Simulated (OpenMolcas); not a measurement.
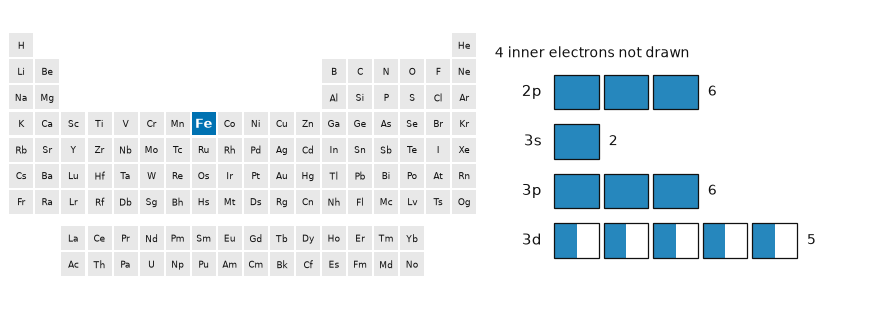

**Figure 1.** Left, the place of iron in the periodic table; right, the outer shells of the leading configuration of the lowest level: a box for each of the 2l + 1 orbitals, shaded by the share of the shell that is filled, with the electron count at the right.

**Multiconfigurational calculation for Fe³⁺ (part 1 of 2)**

- system: Fe³⁺, among 6 point charges of −1.3 e at 1.97 Å, octahedron (Oh), whose field is part of the energies.
- method: state-averaged CASSCF, active space 5 electrons in the shell 3d, basis ANO-RCC-VTZP, DKH2 scalar Hamiltonian, spin-orbit coupling by RASSI with atomic mean-field integrals (OpenMolcas)

The input:
```
&GATEWAY
Coord
1

Fe 0.0 0.0 0.0
Basis=ANO-RCC-VTZP
Group=XYZ
NoMove
AngMom=0.0 0.0 0.0
AMFI
XField
3 Angstrom 0
1.970000 0.000000 0.000000 -1.300000
0.000000 1.970000 0.000000 -1.300000
0.000000 0.000000 1.970000 -1.300000
&SEWARD
&RASSCF
FileOrb=start.orb
Symmetry=1
Spin=6
nActEl=5 0 0
Inactive=3 6
Ras2=5 0
CIRoot=1 1 1
SDav=1
CIMx=300
Iter=120 100
PrWF=0.3
OrbListing=Nothing
MaxOrb=0
>>> COPY $Project.JobIph JOB001
&RASSCF
FileOrb=start.orb
Symmetry=1
Spin=4
nActEl=5 0 0
Inactive=3 6
Ras2=5 0
CIRoot=24 24 1
SDav=24
CIMx=300
Iter=120 100
PrWF=0.3
OrbListing=Nothing
MaxOrb=0
>>> COPY $Project.JobIph JOB002
&RASSCF
FileOrb=start.orb
Symmetry=1
Spin=2
nActEl=5 0 0
Inactive=3 6
Ras2=5 0
CIRoot=75 75 1
SDav=75
CIMx=300
Iter=120 100
PrWF=0.3
OrbListing=Nothing
MaxOrb=0
>>> COPY $Project.JobIph JOB003
&RASSI
NrOfJobIphs=3 1 24 75
1
1 2 3 4 5 6 7 8 9 10 11 12 13 14 15 16 17 18 19 20 21 22 23 24
1 2 3 4 5 6 7 8 9 10 11 12 13 14 15 16 17 18 19 20 21 22 23 24 25 26 27
28 29 30 31 32 33 34 35 36 37 38 39 40 41 42 43 44 45 46 47 48 49 50 51
52 53 54 55 56 57 58 59 60 61 62 63 64 65 66 67 68 69 70 71 72 73 74 75
IphNames
JOB001
JOB002
JOB003
EJob
SpinOrbit
DIPRint=1.0
SOCoupling=1000.0
Subsets=2
Property=9
'ANGMOM' 1 'ANGMOM' 2 'ANGMOM' 3 'MLTPL  1' 1 'MLTPL  1' 2 'MLTPL  1' 3
'AMFI' 1 'AMFI' 2 'AMFI' 3
SOProperty=3
'ANGMOM' 1 'ANGMOM' 2 'ANGMOM' 3
```

The file start.orb holds starting orbitals from an earlier step. A driver script formed the levels outside the program, from RASSI's spin-orbit matrix and the active-space energies, averaged over the components of each term or state.

Command:
```bash
OMP_NUM_THREADS=1 MOLCAS_MEM=1689 MOLCAS_PROJECT=a pymolcas a.inp > a.log  # once for each step of the input, in one work folder
```

The program's output (extracts):
```
--- SEWARD ---
Basis set label: FE.ANO-RCC...6S5P3D2F1G.

      Electronic valence basis set:
      ------------------
      Associated Effective Charge  26.000000 au
      Associated Actual Charge     26.000000 au
      Nuclear Model: Point charge

      Shell  nPrim  nBasis  Cartesian Spherical Contaminant
         s      21       6        X
         p      15       5        X
         d      10       3                 X
         f       6       2                 X
         g       4       1                 X
                  Relativistic Douglas-Kroll-Hess integrals:
                    - DKH order of Hamiltonian: 2
                    - DKH order of Properties : 0
                  Atomic mean-field integrals
--- RASSCF ---
Wave function specifications:
      -----------------------------

      Number of closed shell electrons          18
      Number of electrons in active shells       5
      Max number of holes in RAS1 space          0
      Max nr of electrons in RAS3 space          0
      Number of inactive orbitals                9
      Number of active orbitals                  5
      Number of secondary orbitals              45
      Spin quantum number                      2.5
      State symmetry                             1
Orbital specifications:
      -----------------------

      Symmetry species                           1   2
                                                ag  au
      Frozen orbitals                            0   0
      Inactive orbitals                          3   6
      Active orbitals                            5   0
      RAS1 orbitals                              0   0
      RAS2 orbitals                              5   0
      RAS3 orbitals                              0   0
      Secondary orbitals                        22  23
      Deleted orbitals                           0   0
      Number of basis functions                 30  29
      Number of CSFs                             1
      Number of root(s) required                 1
      Iter CI   SX   CI       RASSCF       Energy    max ROT     max BLB   max BLB  Level Ln srch  Step   QN
          iter iter root      energy       change     param      element    value   shift minimum  type update
 Nr of preliminary CI iterations:   1
      Total energies have been shifted. Add                -1000.00 au
        1   1    9    1  -275.48197658    0.00E+00   1.75E-01*   4  10 2 -3.81E-01*  0.21   0.00    SX    NO
        2   1   10    1  -275.74098355   -2.59E-01*  3.15E-02    6  12 2  2.49E-01*  0.58   0.00    SX    NO
        3   1    9    1  -275.76940544   -2.84E-02*  1.52E-02    6  12 2 -5.71E-02*  0.45   0.00    SX    NO
        4   1    8    1  -275.77225700   -2.85E-03* -3.98E-03    4  10 2  2.94E-02*  0.50   0.00    SX    NO
        5   1    8    1  -275.77266995   -4.13E-04*  1.28E-03    6  12 2 -9.13E-03*  0.48   0.73    QN   YES
        6   1    7    1  -275.77273539   -6.54E-05* -6.84E-05    5  11 2  2.76E-04*  0.49   1.01    QN   YES
        7   1    5    1  -275.77273549   -9.75E-08* -2.06E-05    4  10 2  8.92E-05   0.49   1.34    QN   YES
        8   1    4    1  -275.77273549   -7.13E-09  -5.52E-07    6   9 2 -1.82E-06   0.49   1.00    QN   YES
      Convergence after  8 iterations
        9   1    4    1  -275.77273549   -6.37E-12  -5.52E-07    6   9 2 -2.89E-07   0.49   1.00    QN   YES
      Natural orbitals and occupation numbers for root  1
      sym 1:   1.000000   1.000000   1.000000   1.000000   1.000000
::    RASSCF root number  1 Total energy:  -1275.77273549
--- RASSCF ---
Wave function specifications:
      -----------------------------

      Number of closed shell electrons          18
      Number of electrons in active shells       5
      Max number of holes in RAS1 space          0
      Max nr of electrons in RAS3 space          0
      Number of inactive orbitals                9
      Number of active orbitals                  5
      Number of secondary orbitals              45
      Spin quantum number                      1.5
      State symmetry                             1
Orbital specifications:
      -----------------------

      Symmetry species                           1   2
                                                ag  au
      Frozen orbitals                            0   0
      Inactive orbitals                          3   6
      Active orbitals                            5   0
      RAS1 orbitals                              0   0
      RAS2 orbitals                              5   0
      RAS3 orbitals                              0   0
      Secondary orbitals                        22  23
      Deleted orbitals                           0   0
      Number of basis functions                 30  29
      Number of CSFs                            24
      Number of root(s) required                24
      Iter CI   SX   CI       RASSCF       Energy    max ROT     max BLB   max BLB  Level Ln srch  Step   QN
          iter iter root      energy       change     param      element    value   shift minimum  type update
 Nr of preliminary CI iterations:   1
      Total energies have been shifted. Add                -1000.00 au
        1   1    6    0  -275.55653198    0.00E+00  -1.13E-02    4  12 1 -2.19E-02*  0.49   0.00    SX    NO
        2   1    8    0  -275.55774657   -1.21E-03*  1.51E-03    6  10 2 -1.81E-02*  0.46   0.00    SX    NO
        3   1    7    0  -275.55786071   -1.14E-04* -1.13E-03    4  12 1 -2.38E-03*  0.47   0.00    SX    NO
        4   1    6    0  -275.55787429   -1.36E-05* -2.11E-04    6  10 2 -2.15E-03*  0.47   0.00    SX    NO
        5   1    7    0  -275.55787612   -1.83E-06* -1.02E-04    6  10 2  5.27E-04*  0.47   0.74    QN   YES
        6   1    5    0  -275.55787643   -3.08E-07* -1.31E-05    6  10 2 -4.07E-05   0.47   1.03    QN   YES
        7   1    5    0  -275.55787643   -2.99E-09   2.83E-06    6  10 2 -1.29E-05   0.47   1.24    QN   YES
      Convergence after  7 iterations
        8   1    5    0  -275.55787643   -1.38E-10   2.83E-06    8  16 1  2.56E-07   0.47   1.24    QN   YES
      Natural orbitals and occupation numbers for root  1
      sym 1:   1.423362   1.011869   0.566025   1.124593   0.874151
      Natural orbitals and occupation numbers for root  2
      sym 1:   1.122574   1.423332   0.564476   1.013877   0.875741
      Natural orbitals and occupation numbers for root  3
      sym 1:   1.522541   1.021591   0.969265   1.011088   0.475516
::    RASSCF root number  1 Total energy:  -1275.60591725
::    RASSCF root number  2 Total energy:  -1275.60591725
::    RASSCF root number  3 Total energy:  -1275.60591725
::    RASSCF root number  4 Total energy:  -1275.60383531
::    RASSCF root number  5 Total energy:  -1275.60383531
::    RASSCF root number  6 Total energy:  -1275.60383531
::    RASSCF root number  7 Total energy:  -1275.60306989
::    RASSCF root number  8 Total energy:  -1275.60306989
::    RASSCF root number  9 Total energy:  -1275.60266986
::    RASSCF root number 10 Total energy:  -1275.57402635
::    RASSCF root number 11 Total energy:  -1275.57402635
::    RASSCF root number 12 Total energy:  -1275.57402635
::    RASSCF root number 13 Total energy:  -1275.56302849
::    RASSCF root number 14 Total energy:  -1275.56302849
::    RASSCF root number 15 Total energy:  -1275.56302849
::    RASSCF root number 16 Total energy:  -1275.56146210
::    RASSCF root number 17 Total energy:  -1275.56146210
::    RASSCF root number 18 Total energy:  -1275.48939326
::    RASSCF root number 19 Total energy:  -1275.48939326
::    RASSCF root number 20 Total energy:  -1275.48939326
::    RASSCF root number 21 Total energy:  -1275.48722014
::    RASSCF root number 22 Total energy:  -1275.48722014
::    RASSCF root number 23 Total energy:  -1275.48722014
::    RASSCF root number 24 Total energy:  -1275.48703810
--- RASSCF ---
Wave function specifications:
      -----------------------------

      Number of closed shell electrons          18
      Number of electrons in active shells       5
      Max number of holes in RAS1 space          0
      Max nr of electrons in RAS3 space          0
      Number of inactive orbitals                9
      Number of active orbitals                  5
      Number of secondary orbitals              45
      Spin quantum number                      0.5
      State symmetry                             1
Orbital specifications:
      -----------------------

      Symmetry species                           1   2
                                                ag  au
      Frozen orbitals                            0   0
      Inactive orbitals                          3   6
      Active orbitals                            5   0
      RAS1 orbitals                              0   0
      RAS2 orbitals                              5   0
      RAS3 orbitals                              0   0
      Secondary orbitals                        22  23
      Deleted orbitals                           0   0
      Number of basis functions                 30  29
      Number of CSFs                            75
      Number of root(s) required                75
      Iter CI   SX   CI       RASSCF       Energy    max ROT     max BLB   max BLB  Level Ln srch  Step   QN
          iter iter root      energy       change     param      element    value   shift minimum  type update
 Nr of preliminary CI iterations:   1
      Total energies have been shifted. Add                -1000.00 au
        1   1    7    0  -275.42976713    0.00E+00   6.67E-03    5  13 1 -1.27E-02*  0.47   0.00    SX    NO
        2   1    8    0  -275.43020199   -4.35E-04*  9.33E-04    6  10 2 -1.09E-02*  0.45   0.00    SX    NO
        3   1    7    0  -275.43024459   -4.26E-05*  7.09E-04    6  10 2  1.60E-03*  0.46   0.00    SX    NO
        4   1    6    0  -275.43024993   -5.34E-06*  1.29E-04    6  10 2 -1.37E-03*  0.45   0.00    SX    NO
        5   1    6    0  -275.43025069   -7.65E-07*  6.67E-05    6  10 2  3.66E-04*  0.45   0.73    QN   YES
        6   1    5    0  -275.43025083   -1.39E-07* -8.50E-06    6  10 2 -2.47E-05   0.45   1.03    QN   YES
        7   1    4    0  -275.43025083   -1.08E-09  -2.05E-06    6  10 2 -7.79E-06   0.45   1.26    QN   YES
      Convergence after  7 iterations
        8   1    4    0  -275.43025083   -5.43E-11  -2.05E-06    8  16 1  1.36E-07   0.45   1.26    QN   YES
      Natural orbitals and occupation numbers for root  1
      sym 1:   1.324506   1.319953   0.615666   1.057280   0.682596
      Natural orbitals and occupation numbers for root  2
      sym 1:   1.315709   1.066132   0.614251   1.315427   0.688480
      Natural orbitals and occupation numbers for root  3
      sym 1:   1.320082   1.324684   0.682458   1.057076   0.615700
::    RASSCF root number  1 Total energy:  -1275.53454502
::    RASSCF root number  2 Total energy:  -1275.53454502
::    RASSCF root number  3 Total energy:  -1275.53454502
::    RASSCF root number  4 Total energy:  -1275.53346575
::    RASSCF root number  5 Total energy:  -1275.53275442
::    RASSCF root number  6 Total energy:  -1275.53275442
::    RASSCF root number  7 Total energy:  -1275.53275442
::    RASSCF root number  8 Total energy:  -1275.53244618
::    RASSCF root number  9 Total energy:  -1275.53244618
::    RASSCF root number 10 Total energy:  -1275.53244618
::    RASSCF root number 11 Total energy:  -1275.53195311
::    RASSCF root number 12 Total energy:  -1275.53195311
::    RASSCF root number 13 Total energy:  -1275.53095933
::    RASSCF root number 14 Total energy:  -1275.50569124
::    RASSCF root number 15 Total energy:  -1275.50569124
::    RASSCF root number 16 Total energy:  -1275.50569124
::    RASSCF root number 17 Total energy:  -1275.50025568
::    RASSCF root number 18 Total energy:  -1275.50025568
::    RASSCF root number 19 Total energy:  -1275.49387086
::    RASSCF root number 20 Total energy:  -1275.49387086
::    RASSCF root number 21 Total energy:  -1275.49387086
::    RASSCF root number 22 Total energy:  -1275.49228903
::    RASSCF root number 23 Total energy:  -1275.48929501
::    RASSCF root number 24 Total energy:  -1275.48929501
::    RASSCF root number 25 Total energy:  -1275.48929501
::    RASSCF root number 26 Total energy:  -1275.47729260
::    RASSCF root number 27 Total energy:  -1275.47729260
::    RASSCF root number 28 Total energy:  -1275.47729260
::    RASSCF root number 29 Total energy:  -1275.47601747
::    RASSCF root number 30 Total energy:  -1275.47601747
```

(Continued in part 2.) Outcome of the run: converged.

Time and hardware: the OpenMolcas run behind this needed 42 s on one thread (processor not recorded).
